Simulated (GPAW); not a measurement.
# Cost against accuracy in the optics of KF (Carobbiite)

Settings are changed, step by step, from a base run on KF (Carobbiite).

Main program and level: GPAW 26.7.0; DFT, PBE, plane-wave PAW (GPAW data sets), scalar-relativistic, RPA, optical limit.

## Step 1: The starting structure

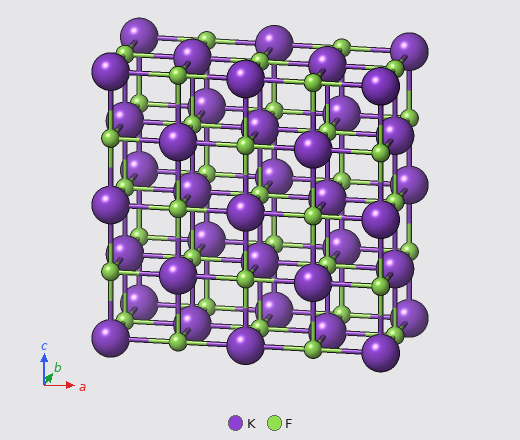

The starting structure, seen slightly off an axis (potassium purple, fluorine green). 2×1×2 cells are drawn. This picture shows the conventional cell, with its axes. Some periodic images of atoms are drawn too.

## Step 2: Ground state

First the ground state: is it a metal or has it a gap?

This step: DFT, PBE, plane-wave PAW (GPAW data sets), scalar-relativistic, ground state (GPAW 26.7.0).

The input, gs.py:

```python
from ase import Atoms
from ase.dft.bandgap import bandgap
from gpaw import GPAW, PW, FermiDirac

atoms = Atoms(['K', 'F'],
              cell=[[0.00000000, 2.67185000, 2.67185000],
                    [2.67185000, 0.00000000, 2.67185000],
                    [2.67185000, 2.67185000, 0.00000000]],
              scaled_positions=[[0.00000000, 0.00000000, 0.00000000],
                                [0.50000000, 0.50000000, 0.50000000]],
              pbc=[True, True, True])
atoms.calc = GPAW(mode=PW(400), xc='PBE', kpts={'size': (7, 7, 7), 'gamma': True},
                  occupations=FermiDirac(0.05), maxiter=150, txt='gs.txt')
print('energy (eV)', atoms.get_potential_energy())
print('Fermi level (eV)', atoms.calc.get_fermi_level())
print('valence electrons', atoms.calc.get_number_of_electrons())
print('gap (eV)', bandgap(atoms.calc, output=None)[0])
print('direct gap (eV)', bandgap(atoms.calc, direct=True, output=None)[0])
atoms.calc.write('gs.gpw')
```

Command:

```
> OMP_NUM_THREADS=1 python gs.py
```

Numbers of over 12 decimals in the logs are rounded to 6 here.

The program printed:

```text
__  _  _
 | _ |_)|_||  |
 |__||  | ||/\| - 26.7.0

Versions:
  Python: 3.12.14
  ASE:    3.29.0
  Numpy:  2.5.5
  Scipy:  1.18.1
  Libxc:  7.0.0

Input parameters:
  mode=PW(ecut=400.0),
  kpts=MonkhorstPack(size=(7, 7, 7), gamma=True),
  maxiter=150,
  occupations=Occupations(name='fermi-dirac', width=0.05, fixmagmom=False),
  xc=XC(name='PBE')

Diagonalizing LCAO Hamiltonian
Converting LCAO to pw mode

[...]
|          1 |       -19.191 |     2.000 |
|          2 |        -9.728 |     2.000 |
[...]
|          7 |        -0.356 |     2.000 |
|          8 |         5.801 |     0.000 |

Gap: 6.157 eV
Transition (v -> c):
  (s=0, k=0, n=7, [0.00, 0.00, 0.00]) -> (s=0, k=0, n=8, [0.00, 0.00, 0.00])
No difference between direct/indirect transitions

--- standard output ---
energy (eV) -7.287592
Fermi level (eV) 1.445755
valence electrons 16.0
gap (eV) 6.157292
direct gap (eV) 6.157292
[key lines of the parts left out:]
Converged in 9 steps
Free energy:      -7.287592
dipole moment: (-19.462914, -19.462914, -19.462914)  # |e|*Ang
```

Elapsed: 3.5 s, on 1 thread of Arm Neoverse V2, shared host; peak memory 0.12 GiB.

This step gave:

- energy: -7.288 eV
- Fermi energy: 1.446 eV
- gap on the k-mesh: 6.157 eV
- direct gap on the mesh: 6.157 eV
- electrons: 16

There is a gap, 6.16 eV on this mesh (points off the mesh can give less), so no carriers' term is needed.

## Step 3: Bands for the response

At the fixed density, many empty bands are solved on the mesh of the response, since the spectrum sums over them.

This step: DFT, PBE, plane-wave PAW (GPAW data sets), scalar-relativistic, bands at fixed density (GPAW 26.7.0).

The input, nscf.py:

```python
from ase.dft.bandgap import bandgap
from gpaw import GPAW, FermiDirac

calc = GPAW('gs.gpw').fixed_density(kpts={'size': (16, 16, 16), 'gamma': True}, nbands=26, convergence={'bands': 20},
                                    occupations=FermiDirac(0.001), txt='nscf.txt')
print('gap (eV)', bandgap(calc, output=None)[0])
print('direct gap (eV)', bandgap(calc, direct=True, output=None)[0])
calc.write('full.gpw', mode='all')
```

Command:

```
> OMP_NUM_THREADS=1 python nscf.py
```

The program printed:

```text
Diagonalizing LCAO Hamiltonian
Converting LCAO to pw mode
convergence criteria:
- Maximum integral of absolute [eigenst]ate change: 4e-08 eV^2 / valence electron
maximum number of iterations: 150

SCF iterations
|iter     |      energy | eigst |  dens |
|iter:   1||             | +3.00 |       |
|iter:   2||             | +1.48 |       |
|iter:   3||             | -0.88 |       |
|iter:   4||             | -2.82 |       |
|iter:   5||             | -4.81 |       |
|iter:   6||             | -6.43 |       |
|iter:   7||             | -7.51c|       |
SCF steps: 7
  __  _  _
 | _ |_)|_||  |
 |__||  | ||/\| - 26.7.0

Versions:
  Python: 3.12.14
  ASE:    3.29.0
  Numpy:  2.5.5
  Scipy:  1.18.1
  Libxc:  7.0.0

Input parameters:
  mode=PW(ecut=400.0),
  convergence={'bands': 20},
  gpts=array([18, 18, 18]),
  kpts=MonkhorstPack(size=(16, 16, 16), gamma=True),
  maxiter=150,
  nbands=26,
  occupations=Occupations(name='fermi-dirac', width=0.001, fixmagmom=False),
  parallel={},
  xc=XC(name='PBE')

--- standard output ---
gap (eV) 6.146945
direct gap (eV) 6.157292
```

Elapsed: 33 s, on 1 thread; peak memory 0.19 GiB.

Numbers from this step:

- gap on the k-mesh: 6.147 eV

## Step 4: Dielectric function, RPA

Transitions between filled and empty bands, summed over the zone, give the optical response, so mesh, band count and broadening shape it.

The induced potential is part of this response.

This step: DFT, PBE, plane-wave PAW (GPAW data sets), scalar-relativistic, RPA, optical limit (GPAW 26.7.0).

The input, df.py:

```python
from gpaw.response.df import DielectricFunction

df = DielectricFunction('full.gpw', frequencies={'type': 'nonlinear', 'domega0': 0.03, 'omega2': 8},
                        ecut=30,
                        eta=0.05,
                        nbands=20,
                        txt='df.txt')
for direction in ['x']:
    df.get_dielectric_function(xc='RPA', direction=direction, filename=f'df_{direction}.csv')
```

Command:

```
> OMP_NUM_THREADS=1 python df.py
```

The program printed:

```text
Using integrator: PointIntegrator
NonLinearFrequencyDescriptor(from 0.000 to 53.065 eV, 473 points)
Nonperiodic BCs:  [False False False]
Using integrator: PointIntegrator
NonLinearFrequencyDescriptor(from 0.000 to 53.065 eV, 473 points)
Nonperiodic BCs:  [False False False]

Calculating chi0 body with:
    Ground state adapter containing:
    Number of spins: 1
    Number of kpoints: 4096
    Number of irreducible kpoints: 145
    Number of completely occupied states: 8
    Number of partially occupied states: 8

    Linear response parametrization:
    q_c: [0.0, 0.0, 0.0]
[...]
Calculating chi0 optical extensions with:
    Ground state adapter containing:
    Number of spins: 1
    Number of kpoints: 4096
    Number of irreducible kpoints: 145
    Number of completely occupied states: 8
    Number of partially occupied states: 8

    Linear response parametrization:
    Number of frequency points: 473
    Planewave cutoff: 30.0
    Number of bands: 20
    Number of planewaves: 15
    Broadening (eta): 0.05
Integrating chi0 head and wings.

Symmetries of q_c:
    Direct symmetries (Uq -> q): 48
    Indirect symmetries (TUq -> q): 0
In total 48 allowed symmetries.

145 groups of equivalent kpoints. 96.4599609375% reduction.

Integral kind: spectral function wings
```

Elapsed: 6.7 s, on 1 thread; peak memory 0.2 GiB.

Numbers from this step:

* electronic dielectric constant ε∞, mean over x, y and z (by symmetry where fewer were run): 1.898

The Im ε, E ∥ x has structure finer than the step of the table below, so its rows give means over 1 eV, whole bins alone (the curve runs from 0 to 20.1 eV). Peaks (eV: height): 10.3: 1.80, 11.8: 1.51, 13.5: 1.42, 15.1: 0.949, 15.8: 0.911, 18.9: 1.45.

Sum at mesh points, not converged in k; values under the direct gap are tails of Lorentzian lines. Table of Im ε, E ∥ x by photon energy; means over each step:

```tsv
photon energy (eV)	Im ε, E ∥ x
1	5.9e-4
2	0.00127
3	0.00217
4	0.00361
5	0.00678
6	0.0811
7	0.410
8	0.571
9	0.998
10	1.49
11	0.876
12	1.12
13	1.09
14	0.721
15	0.583
16	0.756
17	0.449
18	0.650
19	1.26
```

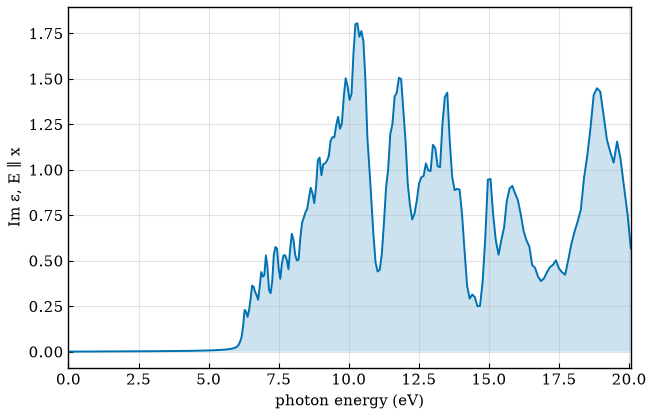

Im ε, E ∥ x against photon energy.

## Step 5: Broadening, 0.3 eV

Only the lines' width or shape changes, not the transitions.

Changes to df.py since step 4:

```diff
@@ -4,3 +4,3 @@
                         ecut=30,
-                        eta=0.05,
+                        eta=0.3,
                         nbands=20,
```

Command:

```
> OMP_NUM_THREADS=1 python df.py
```

The program printed:

```text
Using integrator: PointIntegrator
NonLinearFrequencyDescriptor(from 0.000 to 53.065 eV, 473 points)
Nonperiodic BCs:  [False False False]
Using integrator: PointIntegrator
NonLinearFrequencyDescriptor(from 0.000 to 53.065 eV, 473 points)
Nonperiodic BCs:  [False False False]

Calculating chi0 body with:
    Ground state adapter containing:
    Number of spins: 1
    Number of kpoints: 4096
    Number of irreducible kpoints: 145
    Number of completely occupied states: 8
    Number of partially occupied states: 8

    Linear response parametrization:
    q_c: [0.0, 0.0, 0.0]
[...]
Calculating chi0 optical extensions with:
    Ground state adapter containing:
    Number of spins: 1
    Number of kpoints: 4096
    Number of irreducible kpoints: 145
    Number of completely occupied states: 8
    Number of partially occupied states: 8

    Linear response parametrization:
    Number of frequency points: 473
    Planewave cutoff: 30.0
    Number of bands: 20
    Number of planewaves: 15
    Broadening (eta): 0.3
Integrating chi0 head and wings.

Symmetries of q_c:
    Direct symmetries (Uq -> q): 48
    Indirect symmetries (TUq -> q): 0
In total 48 allowed symmetries.

145 groups of equivalent kpoints. 96.4599609375% reduction.

Integral kind: spectral function wings
```

Run time: 6.7 s. Hardware: 1 thread; peak memory 0.2 GiB.

Numbers from this step:

```
electronic dielectric constant ε∞, mean over x, y and z (by symmetry where fewer were run) : 1.897
main peak of Im epsilon, first axis                                                        : 10.28 eV
```

The Im ε has structure finer than the step of the table below, so its rows give means over 1 eV, whole bins alone (the curve runs from 0 to 20.1 eV). Peaks (eV: height): base run 10.3: 1.80, 11.8: 1.51, 13.5: 1.42, 15.1: 0.949, 15.8: 0.911, 18.9: 1.45; broadening, 0.3 eV 10.3: 1.37, 11.8: 1.15, 15.8: 0.755, 19.0: 1.14.

The runs together. Table of Im ε by photon energy; means over each step:

```tsv
photon energy (eV)	base run	broadening, 0.3 eV
1	5.9e-4	0.00355
2	0.00127	0.00761
3	0.00217	0.0130
4	0.00361	0.0215
5	0.00678	0.0400
6	0.0811	0.137
7	0.410	0.393
8	0.571	0.597
9	0.998	0.947
10	1.49	1.28
11	0.876	0.982
12	1.12	1.04
13	1.09	1.000
14	0.721	0.748
15	0.583	0.628
16	0.756	0.698
17	0.449	0.526
18	0.650	0.707
19	1.26	1.08
```

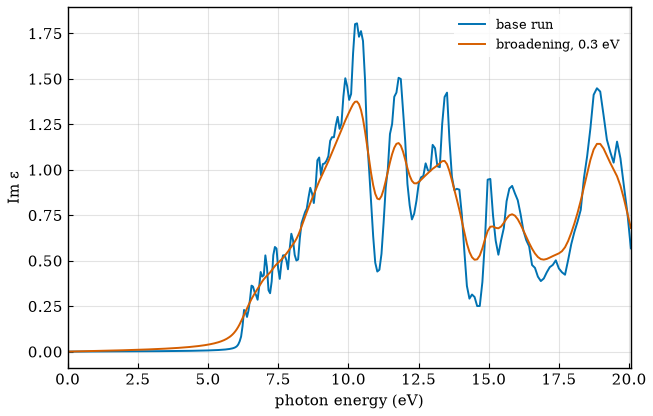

Im ε, plotted against photon energy.

ε∞ stays at 1.90, at about the same cost with the bands' step included (this step alone took 6.7 s, against 6.7 s).

## Step 6: Scissors of 1 eV

The gap is opened by hand; the transitions move up and the static response falls.

Changes to df.py since step 5:

```diff
@@ -4,4 +4,5 @@
                         ecut=30,
-                        eta=0.3,
+                        eta=0.05,
                         nbands=20,
+                        eshift=1,
                         txt='df.txt')
```

Command:

```
> OMP_NUM_THREADS=1 python df.py
```

The program printed:

```text
Using integrator: PointIntegrator
NonLinearFrequencyDescriptor(from 0.000 to 53.065 eV, 473 points)
Nonperiodic BCs:  [False False False]
Using integrator: PointIntegrator
NonLinearFrequencyDescriptor(from 0.000 to 53.065 eV, 473 points)
Nonperiodic BCs:  [False False False]

Calculating chi0 body with:
    Ground state adapter containing:
    Number of spins: 1
    Number of kpoints: 4096
    Number of irreducible kpoints: 145
    Number of completely occupied states: 8
    Number of partially occupied states: 8

    Linear response parametrization:
    q_c: [0.0, 0.0, 0.0]
[...]
Calculating chi0 optical extensions with:
    Ground state adapter containing:
    Number of spins: 1
    Number of kpoints: 4096
    Number of irreducible kpoints: 145
    Number of completely occupied states: 8
    Number of partially occupied states: 8

    Linear response parametrization:
    Number of frequency points: 473
    Planewave cutoff: 30.0
    Number of bands: 20
    Number of planewaves: 15
    Broadening (eta): 0.05
Integrating chi0 head and wings.

Symmetries of q_c:
    Direct symmetries (Uq -> q): 48
    Indirect symmetries (TUq -> q): 0
In total 48 allowed symmetries.

145 groups of equivalent kpoints. 96.4599609375% reduction.

Integral kind: spectral function wings
```

Wall time 6.7 s (1 thread); peak memory 0.2 GiB.

This step gave:

| Item | Value |
| --- | --- |
| electronic dielectric constant ε∞, mean over x, y and z (by symmetry where fewer were run) | 1.839 |
| centre of weight of the strongest loss peak in the window | 14.86 eV |

The Im ε has structure finer than the step of the table below, so its rows give means over 1 eV, whole bins alone (the curve runs from 0 to 20.1 eV). Peaks (eV: height): base run 10.3: 1.80, 11.8: 1.51, 13.5: 1.42, 15.1: 0.949, 15.8: 0.911, 18.9: 1.45; scissors of 1 eV 11.3: 1.82, 12.8: 1.53, 14.5: 1.43, 16.0: 0.993, 16.7: 0.909, 19.8: 1.46.

The runs together. Im ε against photon energy; means over each step:

```tsv
photon energy (eV)	base run	scissors of 1 eV
1	5.9e-4	4.5e-4
2	0.00127	9.4e-4
3	0.00217	0.00155
4	0.00361	0.00240
5	0.00678	0.00379
6	0.0811	0.00694
7	0.410	0.0813
8	0.571	0.410
9	0.998	0.573
10	1.49	0.999
11	0.876	1.50
12	1.12	0.879
13	1.09	1.13
14	0.721	1.09
15	0.583	0.721
16	0.756	0.584
17	0.449	0.757
18	0.650	0.449
19	1.26	0.653
```

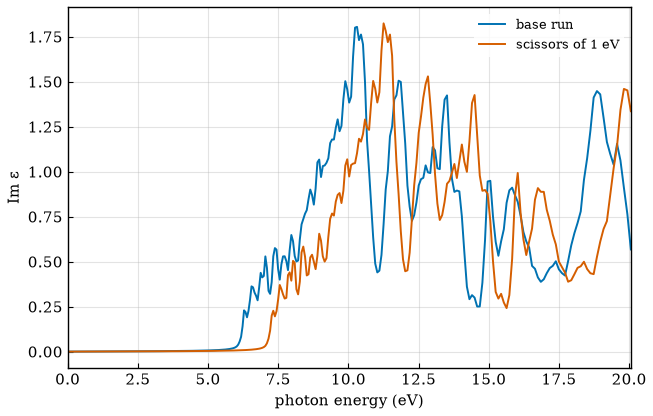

Im ε against photon energy.

ε∞ goes from 1.90 to 1.84, at about the same cost with the bands' step included (this step alone took 6.7 s, against 6.7 s).

## Step 7: Long-range kernel, α = 0.2 with scissors of 0.5 eV

The long-range kernel −α/q² adds an attraction of electron and hole with one typed parameter; it suits continuum excitons, not bound series.

This step: DFT, PBE, plane-wave PAW (GPAW data sets), scalar-relativistic, linear-response TDDFT with the long-range kernel, α = 0.2, optical limit (GPAW 26.7.0).

The input, df.py:

```python
from gpaw.response.df import DielectricFunction

df = DielectricFunction('full.gpw', frequencies={'type': 'nonlinear', 'domega0': 0.03, 'omega2': 8},
                        ecut=30,
                        eta=0.05,
                        nbands=20,
                        eshift=0.5,
                        txt='df.txt')
for direction in ['x']:
    df.get_dielectric_function(xc='LR0.2', direction=direction, filename=f'df_{direction}.csv')
```

Command:

```
> OMP_NUM_THREADS=1 python df.py
```

The program printed:

```text
Using integrator: PointIntegrator
NonLinearFrequencyDescriptor(from 0.000 to 53.065 eV, 473 points)
Nonperiodic BCs:  [False False False]
Using integrator: PointIntegrator
NonLinearFrequencyDescriptor(from 0.000 to 53.065 eV, 473 points)
Nonperiodic BCs:  [False False False]

Calculating chi0 body with:
    Ground state adapter containing:
    Number of spins: 1
    Number of kpoints: 4096
    Number of irreducible kpoints: 145
    Number of completely occupied states: 8
    Number of partially occupied states: 8

    Linear response parametrization:
    q_c: [0.0, 0.0, 0.0]
[...]
Calculating chi0 optical extensions with:
    Ground state adapter containing:
    Number of spins: 1
    Number of kpoints: 4096
    Number of irreducible kpoints: 145
    Number of completely occupied states: 8
    Number of partially occupied states: 8

    Linear response parametrization:
    Number of frequency points: 473
    Planewave cutoff: 30.0
    Number of bands: 20
    Number of planewaves: 15
    Broadening (eta): 0.05
Integrating chi0 head and wings.

Symmetries of q_c:
    Direct symmetries (Uq -> q): 48
    Indirect symmetries (TUq -> q): 0
In total 48 allowed symmetries.

145 groups of equivalent kpoints. 96.4599609375% reduction.

Integral kind: spectral function wings
```

Wall time 6.7 s (1 thread); peak memory 0.2 GiB.

Numbers from this step:

* electronic dielectric constant ε∞, mean over x, y and z (by symmetry where fewer were run): 1.881

The Im ε has structure finer than the step of the table below, so its rows give means over 1 eV, whole bins alone (the curve runs from 0 to 20.1 eV). Peaks (eV: height): base run 10.3: 1.80, 11.8: 1.51, 13.5: 1.42, 15.1: 0.949, 15.8: 0.911, 18.9: 1.45; long-range kernel, α = 0.2 with scissors of 0.5 eV 7.6: 0.566, 10.7: 1.85, 12.3: 1.55, 14.0: 1.42, 15.5: 1.00, 16.3: 0.917, 19.3: 1.49.

The runs together. Im ε against photon energy; means over each step:

```tsv
photon energy (eV)	base run	long-range kernel, α = 0.2 with scissors of 0.5 eV
1	5.9e-4	5.3e-4
2	0.00127	0.00112
3	0.00217	0.00188
4	0.00361	0.00300
5	0.00678	0.00506
6	0.0811	0.0123
7	0.410	0.265
8	0.571	0.510
9	0.998	0.808
10	1.49	1.26
11	0.876	1.36
12	1.12	1.09
13	1.09	0.942
14	0.721	1.09
15	0.583	0.459
16	0.756	0.774
17	0.449	0.557
18	0.650	0.488
19	1.26	1.10
```

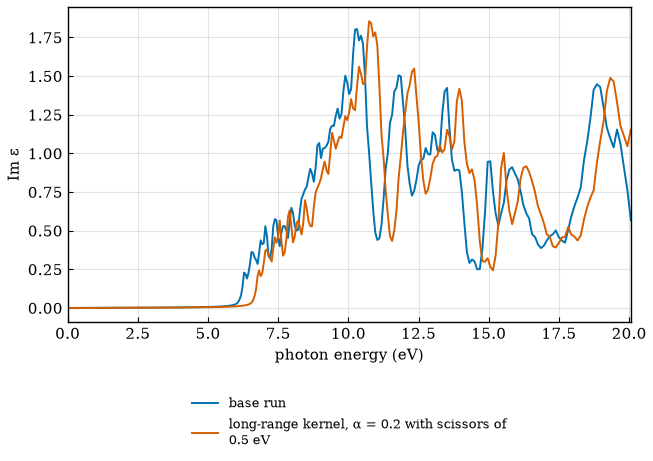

Im ε, plotted against photon energy.

ε∞ goes from 1.90 to 1.88, at about the same cost with the bands' step included (this step alone took 6.7 s, against 6.7 s). Kernel and scissors change together here, so their effects are mixed.

## Step 8: The ladder

Times include the step that made the bands; memory is that of the last step alone.

Times are for 1 thread of Arm Neoverse V2, shared host. Results by setting:

```tsv
no.	run	electronic dielectric constant ε∞, mean over x, y and z (by symmetry where fewer were run)	time	memory (GiB)
1	dielectric function, RPA	1.898	39 s	0.2
2	broadening, 0.3 eV	1.897	39 s	0.2
3	scissors of 1 eV	1.839	39 s	0.2
4	long-range kernel, α = 0.2 with scissors of 0.5 eV	1.881	39 s	0.2
```

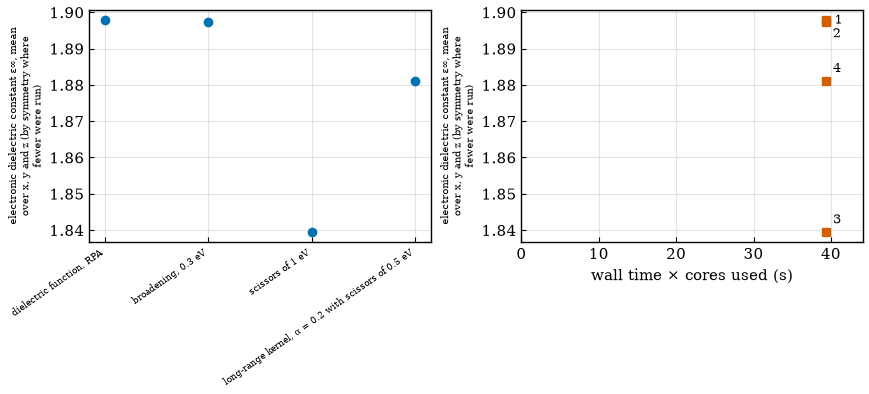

The series as plots; the last panel sets the first result against cost, with the runs numbered as in the table.

## Step 9: Results

| Property | Result |
| --- | --- |
| electronic dielectric constant ε∞, mean over x, y and z (by symmetry where fewer were run) (RPA) | 1.90 |

In words: ε∞ moves most in “scissors of 1 eV” (-3 %). It changes by under 1 % in “long-range kernel, α = 0.2 with scissors of 0.5 eV” and “broadening, 0.3 eV”. On the mesh the gap is 6.15 eV and the least direct gap 6.16 eV. Across the runs of step 8 the electronic dielectric constant ε∞, mean over x, y and z (by symmetry where fewer were run) runs from 1.84 (scissors of 1 eV) to 1.90 (dielectric function, RPA). In the base spectrum excitons and phonon-assisted transitions are missing; PBE gaps are as a rule too small, which pulls the onset down and ε∞ up. Long-range and bootstrap kernels model the attraction of electron and hole only roughly. The curves end at 20 eV, about where the summed bands run out. In this version of GPAW the matrix elements of the optical limit are incomplete, which can lower ε − 1 by up to a tenth where first-row anions or d states rule, and shift it by more in d metals. In the base run the sum runs over mesh points 0.13 Å⁻¹ apart with no interpolation, so peaks are partly noise of the mesh and static values carry its error.

[Machine, clock and banner lines and Python warnings are left out of the logs.]

[Logs are printed without paths, hosts, clocks, repeated set-up lines and the standing remarks that a program may print on its own settings, such as how far it seeks lower states.]

[Hosts, paths, dates, database ids (printed as entryN), source tags and the programs' standing remarks are cut or masked in the printed files.]
